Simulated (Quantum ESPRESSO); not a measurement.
# The band structure of MoS₂

MoS₂ in the trigonal space group R3m, a = 3.160 Å and c = 18.450 Å. These bands were taken from a PBE calculation by Quantum ESPRESSO (a plane-wave cutoff of 980 eV). Dots are the computed points. Zero is the top of the valence band.

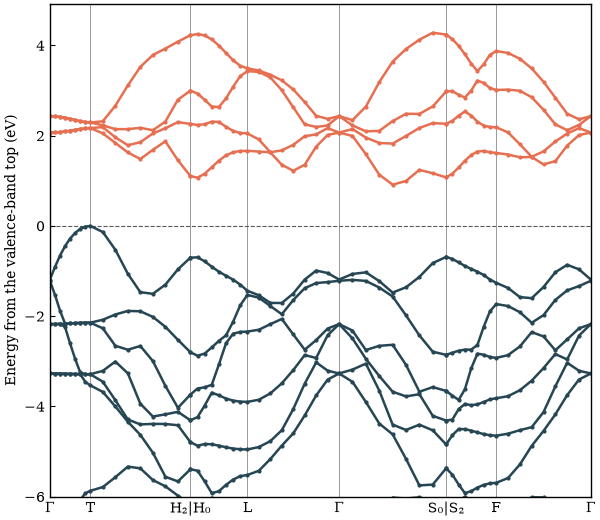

On the lines shown, the highest filled state is at T, the lowest empty one between S₀ and Γ (about 50 % of the way from S₀). That makes an indirect gap of 0.91 eV. Vertical transitions start at 1.76 eV, at S₀. PBE as a rule gives too small a gap, so the measured one is probably larger. Spin–orbit coupling isn't included.

```
point  highest filled (eV)  lowest empty (eV)  difference (eV)
    Γ                −1.19               2.07             3.26
    T                 0.00               2.17             2.17
   H₂                −0.70               1.10             1.81
   H₀                −0.70               1.10             1.81
    L                −1.44               1.66             3.10
   S₀                −0.69               1.08             1.76
   S₂                −0.69               1.08             1.76
    F                −1.26               1.62             2.88
```

Measured cost of this study's runs, whether or not they are used above (Quantum ESPRESSO's pw.x, PBE, MoS2, 3 atoms, cutoff 72 Ry), all on 4 MPI ranks of Arm Neoverse V1, shared host:

| run | k-mesh | wall time |
| --- | --- | --- |
| SCF | 8×8×8 | 85 s |
| bands at fixed density | – | 24 s |

Each time is that of one step. Some steps read the files of earlier runs, which need not all be listed here.

[This study's Quantum ESPRESSO runs used version 7.5.]
